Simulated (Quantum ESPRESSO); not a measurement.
# Angle-resolved view of the (100) face of bcc Be (8-atom slab), part 6 of 7

Aim: the bands that angle-resolved photoemission would see on the (100) face of bcc Be (8-atom slab), and the vacuum level.

Quantum ESPRESSO 7.5; DFT, PBEsol, plane waves, ultrasoft GBRV pseudopotentials, scalar-relativistic.

So far. Step 2 (The crystal that the slab is cut from): The run ends at a pressure of -1.94 GPa. Step 6 (Projected DOS and spectra): The DOS rests on a finite mesh, so a small value at the Fermi level is uncertain. At the Fermi level the DOS is 1.04 states/eV a cell, and on the broadened curves Be 2p holds 87 % of the total there.

This is not the structure that Be takes at ambient pressure and room temperature (hexagonal, No. 194); it is a model or a phase of other conditions.

## Step 8: Other settings: self-consistent run: ecutwfc = 60

This step: DFT, PBEsol, plane waves, ultrasoft GBRV pseudopotentials, scalar-relativistic; changed: ecutwfc = 60 (Quantum ESPRESSO 7.5).

Some settings are changed to see whether the read-outs move.

The input, scf.in:

```
&control
  calculation = 'scf'
  prefix = 'pes'
  outdir = './tmp'
  pseudo_dir = './pp'
  tprnfor = .true.
/
&system
  ibrav = 0
  nat = 8
  ntyp = 1
  ecutwfc = 60.0
  ecutrho = 300.0
  occupations = 'smearing'
  nbnd = 24
  smearing = 'fd'
  degauss = 0.00367
/
&electrons
  conv_thr = 4.8e-08
  mixing_beta = 0.3
  electron_maxstep = 120
  mixing_mode = 'local-TF'
/
ATOMIC_SPECIES
Be 9.0122 be_pbesol_v1.4.uspp.F.UPF
CELL_PARAMETERS angstrom
 2.506242000 0.000000000 0.000000000
 0.000000000 2.506242000 0.000000000
 0.000000000 0.000000000 21.771847040
ATOMIC_POSITIONS crystal
Be 1.000000000 1.000000000 0.699693630
Be 0.500000000 0.500000000 0.644725230
Be 1.000000000 1.000000000 0.586709830
Be 0.500000000 0.500000000 0.528778470
Be 1.000000000 1.000000000 0.471221530
Be 0.500000000 0.500000000 0.413290170
Be 1.000000000 1.000000000 0.355274770
Be 0.500000000 0.500000000 0.300306370
K_POINTS automatic
14 14 1 0 0 0
```

Command:

```bash
$ OMP_NUM_THREADS=1 mpirun -n 4 pw.x -nk 4 -in scf.in > scf.out
```

The program printed:

```text
[banner, memory and clock lines left out]
Program PWSCF v.7.5 starts

          URL

     Message from routine setup:
     using ibrav=0 with symmetry is DISCOURAGED, use correct ibrav instead

     G-vector sticks info

     bravais-lattice index     =            0
     lattice parameter (alat)  =       4.7361  a.u.
     unit-cell volume          =     922.8644 (a.u.)^3
     number of atoms/cell      =            8
     number of atomic types    =            1
     number of electrons       =        32.00
     number of Kohn-Sham states=           24
     kinetic-energy cutoff     =      60.0000  Ry
     charge density cutoff     =     300.0000  Ry
     scf convergence threshold =      4.8E-08
     mixing beta               =       0.3000
     number of iterations used =            8  local-TF  mixing
     Exchange-correlation= SLA  PW   PSX  PSC
                           (   1   4  10   8   0   0   0)

     celldm(1)=   4.736111  celldm(2)=   0.000000  celldm(3)=   0.000000
     celldm(4)=   0.000000  celldm(5)=   0.000000  celldm(6)=   0.000000

     crystal axes: (cart. coord. in units of alat)
               a(1) = (   1.000000   0.000000   0.000000 )
               a(2) = (   0.000000   1.000000   0.000000 )
               a(3) = (   0.000000   0.000000   8.687049 )

     reciprocal axes: (cart. coord. in units 2 pi/alat)
               b(1) = (  1.000000  0.000000  0.000000 )
               b(2) = (  0.000000  1.000000  0.000000 )
               b(3) = (  0.000000  0.000000  0.115114 )

     PseudoPot. # 1 for Be read from file:
     ./pp/be_pbesol_v1.4.uspp.F.UPF
     Pseudo is Ultrasoft, Zval =  4.0
     Generated by new atomic code, or converted to UPF format
     Using radial grid of  769 points,  6 beta functions with:
                l(1) =   0
                l(2) =   0
                l(3) =   0
                l(4) =   1
                l(5) =   1
                l(6) =   2
     Q(r) pseudized with 10 coefficients,  rinner =    1.000   1.000   1.000
                                                       1.000   1.000

     atomic species   valence    mass     pseudopotential
     Be                4.00     9.01220     Be( 1.00)

     16 Sym. Ops., with inversion, found ( 8 have fractional translation)

   Cartesian axes

     site n.     atom                  positions (alat units)
         1        Be     tau(   1) = (   1.0000000   1.0000000   6.0782728  )
         2        Be     tau(   2) = (   0.5000000   0.5000000   5.6007597  )
         3        Be     tau(   3) = (   1.0000000   1.0000000   5.0967770  )
         4        Be     tau(   4) = (   0.5000000   0.5000000   4.5935245  )
         5        Be     tau(   5) = (   1.0000000   1.0000000   4.0935245  )
         6        Be     tau(   6) = (   0.5000000   0.5000000   3.5902720  )
         7        Be     tau(   7) = (   1.0000000   1.0000000   3.0862893  )
         8        Be     tau(   8) = (   0.5000000   0.5000000   2.6087761  )

     number of k points=    36  Fermi-Dirac smearing, width (Ry)=  0.0037
                       cart. coord. in units 2pi/alat
        k(    1) = (   0.0000000   0.0000000   0.0000000), wk =   0.0102041
        k(    2) = (   0.0000000   0.0714286   0.0000000), wk =   0.0408163
        k(    3) = (   0.0000000   0.1428571   0.0000000), wk =   0.0408163
        k(    4) = (   0.0000000   0.2142857   0.0000000), wk =   0.0408163
        k(    5) = (   0.0000000   0.2857143   0.0000000), wk =   0.0408163
        k(    6) = (   0.0000000   0.3571429   0.0000000), wk =   0.0408163
        k(    7) = (   0.0000000   0.4285714   0.0000000), wk =   0.0408163
        k(    8) = (   0.0000000  -0.5000000   0.0000000), wk =   0.0204082
        k(    9) = (   0.0714286   0.0714286   0.0000000), wk =   0.0408163
        k(   10) = (   0.0714286   0.1428571   0.0000000), wk =   0.0816327
        k(   11) = (   0.0714286   0.2142857   0.0000000), wk =   0.0816327
        k(   12) = (   0.0714286   0.2857143   0.0000000), wk =   0.0816327
        k(   13) = (   0.0714286   0.3571429   0.0000000), wk =   0.0816327
        k(   14) = (   0.0714286   0.4285714   0.0000000), wk =   0.0816327
        k(   15) = (   0.0714286  -0.5000000   0.0000000), wk =   0.0408163
        k(   16) = (   0.1428571   0.1428571   0.0000000), wk =   0.0408163
[...]
k(   29) = (   0.2857143   0.4285714   0.0000000), wk =   0.0816327
        k(   30) = (   0.2857143  -0.5000000   0.0000000), wk =   0.0408163
        k(   31) = (   0.3571429   0.3571429   0.0000000), wk =   0.0408163
        k(   32) = (   0.3571429   0.4285714   0.0000000), wk =   0.0816327
        k(   33) = (   0.3571429  -0.5000000   0.0000000), wk =   0.0408163
        k(   34) = (   0.4285714   0.4285714   0.0000000), wk =   0.0408163
        k(   35) = (   0.4285714  -0.5000000   0.0000000), wk =   0.0408163
        k(   36) = (  -0.5000000  -0.5000000   0.0000000), wk =   0.0102041

     Dense  grid:    80907 G-vectors     FFT dimensions: (  30,  30, 240)

     Smooth grid:    57975 G-vectors     FFT dimensions: (  24,  24, 216)

     Initial potential from superposition of free atoms

     starting charge      31.9987, renormalised to      32.0000

     negative rho (up, down):  2.307E-06 0.000E+00
     Starting wfcs are   40 randomized atomic wfcs

     per-process dynamical memory:    86.9 Mb

     Self-consistent Calculation

     iteration #  1     ecut=    60.00 Ry     beta= 0.30
     Davidson diagonalization with overlap
     ethr =  1.00E-02,  avg # of iterations =  2.0

     total energy              =    -224.72298095 Ry
     estimated scf accuracy    <       0.87666544 Ry

     iteration #  2     ecut=    60.00 Ry     beta= 0.30
     Davidson diagonalization with overlap
     ethr =  2.74E-03,  avg # of iterations =  1.0

     total energy              =    -224.56688415 Ry
     estimated scf accuracy    <       0.64107543 Ry

     iteration #  3     ecut=    60.00 Ry     beta= 0.30
     Davidson diagonalization with overlap
     ethr =  2.00E-03,  avg # of iterations =  2.3

     total energy              =    -224.63689055 Ry
     estimated scf accuracy    <       0.03744782 Ry

     iteration #  4     ecut=    60.00 Ry     beta= 0.30
     Davidson diagonalization with overlap
     ethr =  1.17E-04,  avg # of iterations =  4.2

     total energy              =    -224.63183678 Ry
     estimated scf accuracy    <       0.03009316 Ry

     iteration #  5     ecut=    60.00 Ry     beta= 0.30
     Davidson diagonalization with overlap
     ethr =  9.40E-05,  avg # of iterations =  3.3

[...]
iteration #  8     ecut=    60.00 Ry     beta= 0.30
     Davidson diagonalization with overlap
     ethr =  1.61E-05,  avg # of iterations =  6.5

     negative rho (up, down):  1.711E-03 0.000E+00

     total energy              =    -224.62869387 Ry
     estimated scf accuracy    <       0.00735004 Ry

     iteration #  9     ecut=    60.00 Ry     beta= 0.30
     Davidson diagonalization with overlap
     ethr =  1.61E-05,  avg # of iterations =  5.1

     negative rho (up, down):  5.040E-03 0.000E+00

     total energy              =    -224.63006294 Ry
     estimated scf accuracy    <       0.00426302 Ry

     iteration # 10     ecut=    60.00 Ry     beta= 0.30
     Davidson diagonalization with overlap
     ethr =  1.33E-05,  avg # of iterations =  3.0

     negative rho (up, down):  8.021E-05 0.000E+00

     total energy              =    -224.63012874 Ry
     estimated scf accuracy    <       0.00072629 Ry

     iteration # 11     ecut=    60.00 Ry     beta= 0.30
     Davidson diagonalization with overlap
     ethr =  2.27E-06,  avg # of iterations =  5.1

     negative rho (up, down):  1.056E-04 0.000E+00

     total energy              =    -224.63020290 Ry
     estimated scf accuracy    <       0.00000637 Ry

     iteration # 12     ecut=    60.00 Ry     beta= 0.30
     Davidson diagonalization with overlap
     ethr =  1.99E-08,  avg # of iterations =  2.5

     negative rho (up, down):  2.659E-06 0.000E+00

     total energy              =    -224.63020399 Ry
     estimated scf accuracy    <       0.00000117 Ry

     iteration # 13     ecut=    60.00 Ry     beta= 0.30
     Davidson diagonalization with overlap
     ethr =  3.67E-09,  avg # of iterations =  3.1

     negative rho (up, down):  5.865E-06 0.000E+00

     total energy              =    -224.63020484 Ry
     estimated scf accuracy    <       0.00000023 Ry

     iteration # 14     ecut=    60.00 Ry     beta= 0.30
     Davidson diagonalization with overlap
     ethr =  7.08E-10,  avg # of iterations =  3.2

     negative rho (up, down):  2.476E-07 0.000E+00

     End of self-consistent calculation

          k = 0.0000 0.0000 0.0000 (  7169 PWs)   bands (ev):

   -97.7307 -97.7307 -97.0860 -97.0854 -96.9986 -96.9753 -96.7365 -96.7365
    -9.1034  -8.3504  -7.1178  -5.4345  -3.4667  -1.4412   0.6116   2.6868
     4.6947   5.9350   6.2466   7.1235   7.1235   7.9393   7.9692   7.9692

          k = 0.0000 0.0714 0.0000 (  7213 PWs)   bands (ev):

   -97.7306 -97.7306 -97.0858 -97.0853 -96.9983 -96.9755 -96.7365 -96.7365
    -9.0143  -8.2619  -7.0306  -5.3487  -3.3822  -1.3586   0.6895   2.7585
     4.7604   6.0231   6.0467   6.4983   7.1367   7.2371   8.0605   8.0812

          k = 0.0000 0.1429 0.0000 (  7219 PWs)   bands (ev):

   -97.7303 -97.7303 -97.0852 -97.0848 -96.9974 -96.9763 -96.7363 -96.7363
    -8.7467  -7.9964  -6.7693  -5.0931  -3.1340  -1.1244   0.8851   2.8386
     4.3746   4.6436   5.8479   6.4371   6.7780   6.8633   7.5775   8.4042

          k = 0.0000 0.2143 0.0000 (  7232 PWs)   bands (ev):

   -97.7298 -97.7298 -97.0844 -97.0840 -96.9959 -96.9775 -96.7359 -96.7359
    -8.2994  -7.5533  -6.3355  -4.6742  -2.7413  -0.7975   0.9650   1.8047
     3.5466   3.6896   5.3752   5.9500   6.8604   7.2093   7.3580   8.1426

          k = 0.0000 0.2857 0.0000 (  7248 PWs)   bands (ev):

   -97.7294 -97.7294 -97.0835 -97.0832 -96.9939 -96.9792 -96.7356 -96.7356
    -7.6706  -6.9323  -5.7329  -4.1075  -2.2561  -0.5793   0.0292   0.2378
     3.1253   3.2220   5.0691   5.3115   6.8324   7.4957   7.8559   8.2386

          k = 0.0000 0.3571 0.0000 (  7254 PWs)   bands (ev):

   -97.7289 -97.7289 -97.0826 -97.0825 -96.9916 -96.9813 -96.7353 -96.7353
[...]
k = 0.0000 0.4286 0.0000 (  7266 PWs)   bands (ev):

[...]
k = 0.0000-0.5000 0.0000 (  7228 PWs)   bands (ev):

[...]
k = 0.0714 0.0714 0.0000 (  7207 PWs)   bands (ev):

[...]
k = 0.0714 0.1429 0.0000 (  7217 PWs)   bands (ev):

[...]
k = 0.0714 0.2143 0.0000 (  7223 PWs)   bands (ev):

[...]
k = 0.0714 0.2857 0.0000 (  7247 PWs)   bands (ev):

[...]
k = 0.0714 0.3571 0.0000 (  7248 PWs)   bands (ev):

[...]
k = 0.0714 0.4286 0.0000 (  7244 PWs)   bands (ev):

[...]
k = 0.0714-0.5000 0.0000 (  7234 PWs)   bands (ev):

[...]
k = 0.1429 0.1429 0.0000 (  7218 PWs)   bands (ev):

[...]
k = 0.1429 0.2143 0.0000 (  7227 PWs)   bands (ev):

[...]
k = 0.1429 0.2857 0.0000 (  7227 PWs)   bands (ev):

[...]
k = 0.1429-0.5000 0.0000 (  7234 PWs)   bands (ev):

[...]
k = 0.2143 0.3571 0.0000 (  7240 PWs)   bands (ev):

[...]
k = 0.2143 0.4286 0.0000 (  7252 PWs)   bands (ev):

[...]
k = 0.2143-0.5000 0.0000 (  7248 PWs)   bands (ev):

[...]
k = 0.2857 0.2857 0.0000 (  7270 PWs)   bands (ev):

[...]
k = 0.2857 0.3571 0.0000 (  7265 PWs)   bands (ev):

[...]
k = 0.2857 0.4286 0.0000 (  7243 PWs)   bands (ev):

[...]
k = 0.2857-0.5000 0.0000 (  7228 PWs)   bands (ev):

[...]
k = 0.3571 0.3571 0.0000 (  7248 PWs)   bands (ev):

[...]
k = 0.3571 0.4286 0.0000 (  7267 PWs)   bands (ev):

[...]
k = 0.3571-0.5000 0.0000 (  7282 PWs)   bands (ev):

[...]
k = 0.4286 0.4286 0.0000 (  7308 PWs)   bands (ev):

[...]
-3.0236  -2.2102  -1.8173  -0.9210  -0.9141   0.5474   0.7891   2.4435
     2.6253   3.2191   3.5601   3.5707   4.7244   5.0508   5.2295   5.6916

          k = 0.4286-0.5000 0.0000 (  7304 PWs)   bands (ev):

   -97.7267 -97.7267 -97.0799 -97.0799 -96.9844 -96.9844 -96.7331 -96.7331
    -2.2820  -2.2820  -1.4197  -1.4197  -0.0348  -0.0348   1.7844   1.7844
     3.6582   3.6582   3.7365   3.7365   3.7644   3.7644   5.0289   5.0289

          k =-0.5000-0.5000 0.0000 (  7304 PWs)   bands (ev):

   -97.7266 -97.7266 -97.0798 -97.0798 -96.9843 -96.9843 -96.7330 -96.7330
    -2.0519  -2.0519  -1.1550  -1.1550   0.3142   0.3142   2.3935   2.3935
     3.2459   3.2459   3.3307   3.3307   3.4225   3.4225   4.9996   4.9996

     the Fermi energy is     2.6554 ev

!    total energy              =    -224.63020494 Ry
     estimated scf accuracy    <       0.00000002 Ry
     smearing contrib. (-TS)   =      -0.00056700 Ry
     internal energy E=F+TS    =    -224.62963794 Ry

     The total energy is F=E-TS. E is the sum of the following terms:
     one-electron contribution =   -1274.75526890 Ry
     hartree contribution      =     604.30476908 Ry
     xc contribution           =     -39.51174552 Ry
     ewald contribution        =     485.33260739 Ry

     convergence has been achieved in  14 iterations

     Forces acting on atoms (cartesian axes, Ry/au):

     atom    1 type  1   force =     0.00000000    0.00000000   -0.00328952
     atom    2 type  1   force =     0.00000000    0.00000000   -0.00236011
     atom    3 type  1   force =     0.00000000    0.00000000   -0.00067665
     atom    4 type  1   force =     0.00000000    0.00000000    0.00189057
     atom    5 type  1   force =     0.00000000    0.00000000   -0.00189057
     atom    6 type  1   force =     0.00000000    0.00000000    0.00067665
     atom    7 type  1   force =     0.00000000    0.00000000    0.00236011
     atom    8 type  1   force =     0.00000000    0.00000000    0.00328952

     Total force =     0.006391     Total SCF correction =     0.000419

     XML data file, charge density, pseudopotentials, collected wavefunctions

                                        0.00s GPU  (     630 calls)
```

Wall time 30 s (4 MPI ranks of Intel Xeon 6975P-C (Granite Rapids), shared host).

This step gave:

| Property | Result |
| --- | --- |
| free energy | -3056.2496 eV |
| Fermi energy | 2.655 eV |

Against step 4 (now cutoff 816.3 eV and other density grid), the free energy moves by -2.4 meV an atom.

## Step 9: Other settings: planar potential: ecutwfc = 60

pp.x writes the bare plus Hartree potential and average.x takes its planar mean, whose flat part in the vacuum is the vacuum level.

The input, pp.in:

```
&inputpp
  prefix = 'pes'
  outdir = './tmp'
  filplot = 'v.dat'
  plot_num = 11
/
```

The input, average.in:

```
1
v.dat
1.0
400
3
3.779
```

Command:

```bash
$ OMP_NUM_THREADS=1 pp.x -in pp.in > pp.out
$ OMP_NUM_THREADS=1 average.x < average.in > average.out
```

The program printed:

```text
[banner, memory and clock lines left out]
Program POST-PROC v.7.5 starts

          URL

     ./tmp/pes.save/

     IMPORTANT: XC functional enforced from input :
     Exchange-correlation= PBESOL
                           (   1   4  10   8   0   0   0)
     Any further DFT definition will be discarded
     Please, verify this is what you really want

     G-vector sticks info

     negative rho (up, down):  2.476E-07 0.000E+00

     Calling punch_plot, plot_num =  11
     Writing data to file  v.dat
     Message from routine chdens:
     namelist plot not found or invalid, exiting
```

Elapsed: 2.9 s, on 1 MPI rank.

The planar mean, electrostatic potential oscillates, so the rows of the table below give means over windows of 1.25 Å about each position, cut where the curve ends. Its maxima inside the range that stand out by 2 % of the span (Å: eV): 7.1: -6.27, 8.4: -5.76, 9.6: -5.76, 10.9: -5.85, 12.1: -5.76, 13.4: -5.76, 14.6: -6.27. Its minima: 6.8: -6.98, 7.5: -6.94, 8.8: -6.94, 10.5: -6.94, 11.3: -6.94, 13.0: -6.94, 14.3: -6.94, 15.0: -6.98.

From the Fermi level. The planar mean, electrostatic potential by z; means over each step:

```
z (Å)  planar mean, electrostatic potential (eV)
 0.62                                       3.33
 1.88                                       3.33
 3.12                                       3.32
 4.38                                       3.11
 5.62                                     -0.488
 6.88                                      -6.59
 8.12                                      -6.52
 9.38                                      -6.57
10.62                                      -6.60
11.88                                      -6.56
13.12                                      -6.56
14.38                                      -6.70
15.62                                      -4.01
16.88                                       2.55
18.12                                       3.29
19.38                                       3.33
20.62                                       3.33
```

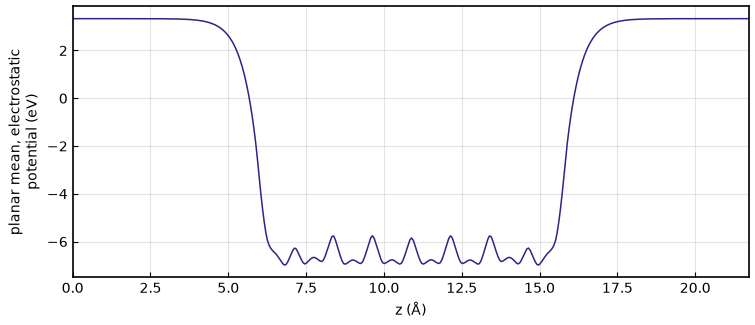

Planar mean, electrostatic potential, plotted against z.

(Continued in part 7 of 7.)

[Logs are printed without paths, hosts, clocks, repeated set-up lines and the standing remarks that a program may print on its own settings, such as how far it seeks lower states.]

[Hosts, paths, dates, database ids (printed as entryN), source tags and the programs' standing remarks are cut or masked in the printed files.]

[Maps of the electrostatic potential energy from the unnamed code leave out the sawtooth potential of an applied field or a dipole correction, so their vacuum need not be flat; work functions include it.]
